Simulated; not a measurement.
**A Fermi-surface study of Cd3Pt (space group I4/mmm, No. 139)**

Input

```yaml
crystal:
  lattice:
    - [-2.07600229, 2.07600229, 4.31567908]
    - [2.07600229, -2.07600229, 4.31567908]
    - [2.07600229, 2.07600229, -4.31567908]
  atoms:
    - { symbol: Cd, position: [0.75, 0.25, 0.5] }
    - { symbol: Cd, position: [0.25, 0.75, 0.5] }
    - { symbol: Cd, position: [0.5, 0.5, 0.0] }
    - { symbol: Pt, position: [0.0, 0.0, 0.0] }
basis:
  ecutwfc: 420
kpoints:
  mp_grid: { grid: [14, 14, 14] }
hamiltonian:
  xc: lda
scf:
  occupations: { method: gaussian, width: 0.05 }
output:
  forces: true
  eigenvalues: true
  eigenstates:
    nscf_kmesh: { grid: [24, 24, 24] }
    top_band: c6
    de_dk: true
    localisation: true
  stress: true
checkpoint:
  write: ck
  compress: false
  write_wavefunctions: false
  write_every: 100000
```

Command:

```sh
dft run input.yaml --threads 1 --pin off --max-ram 3072MiB --backend cpu --events-out ev --progress --plain --runs-dir out
```

Theory: DFT LDA, scalar-relativistic, plane waves, PAW; levels and slopes on a dense k mesh at the converged density. No spin polarisation. k mesh for the levels: 24×24×24. Cell and positions as given, without relaxation (residual pressure −8 GPa). The cell comes from a database of computed structures, not from a measurement.

## 1. The sheets

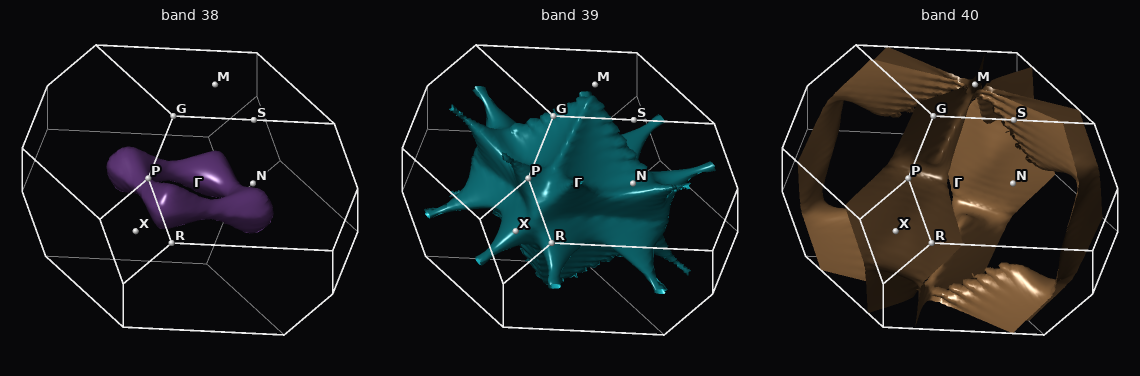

The figure shows the computed Fermi surface of this crystal. Each panel holds one band. The brighter face of a sheet looks towards empty states.

Question: Describe the Fermi surface sheet by sheet.

Answer: Three bands cross the Fermi level; this is a three-dimensional metal.

Band 38: one hole pocket in a ring or shell around Γ (2.5 % of the zone).
Band 39: an open hole network that joins neighbouring zones in all directions (18 % of the zone).
Band 40: an open electron network that joins neighbouring zones in all directions (21 % of the zone).
The shape of the surface of band 39 changes its kind within 0.03 eV of this level, so small parts may appear, vanish, join or separate.

## 2. Weight on the atoms

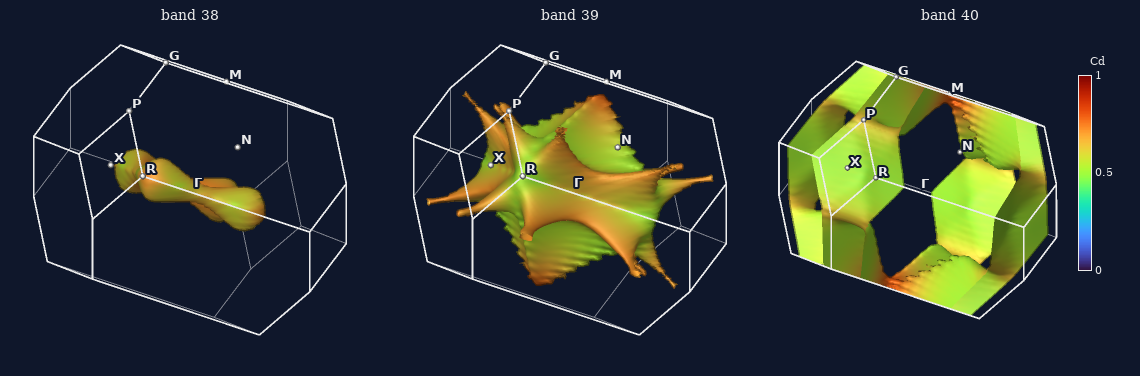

Fermi surface of this crystal, coloured by the weight of the states on Cd (Voronoi cells).

Question: On which elements do the states at the Fermi level lie?

Answer: Band 38: Cd (67 %) and Pt (33 %). Band 39: Cd (63 %) and Pt (37 %). Band 40: Cd (58 %) and Pt (42 %).

## 3. Cuts and bands

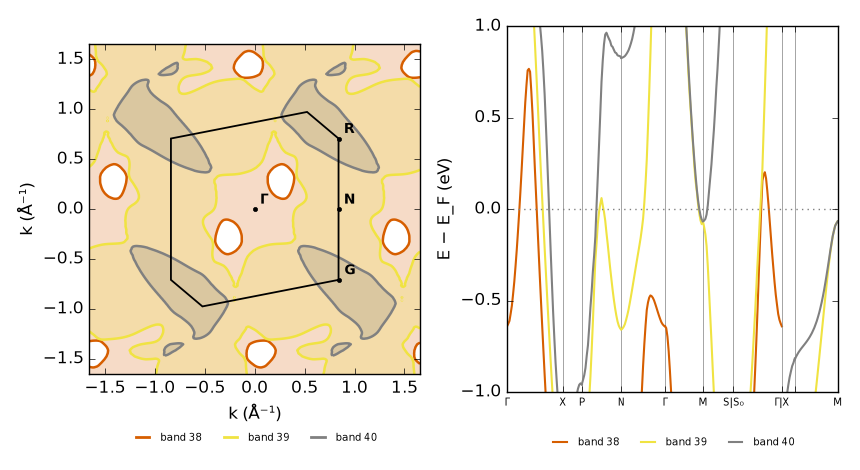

This crystal: cut through the Fermi surface in the plane through Γ, N and R, filled states shaded, and the bands that cross the Fermi level.

Question: For each band, read its level at the labelled points (eV from the Fermi level).

Answer:
| band | Γ | M | X | P | N |
| --- | --- | --- | --- | --- | --- |
| band 38 | −0.64 | below | below | below | below |
| band 39 | above | −0.07 | below | below | −0.66 |
| band 40 | above | −0.07 | below | −0.96 | +0.83 |

Negative values are filled states; "above" and "below" lie outside the plotted window.

Spin-orbit coupling is left out; with Cd and Pt it can split, shift or remove sheets. Necks and pockets thinner than about two mesh steps aren't resolved, so separate pockets may in truth be joined.

The run (self-consistency and the dense mesh) took 3.2 min on 1 thread of Arm Neoverse V2, on a shared host, peak memory 1.6 GiB.
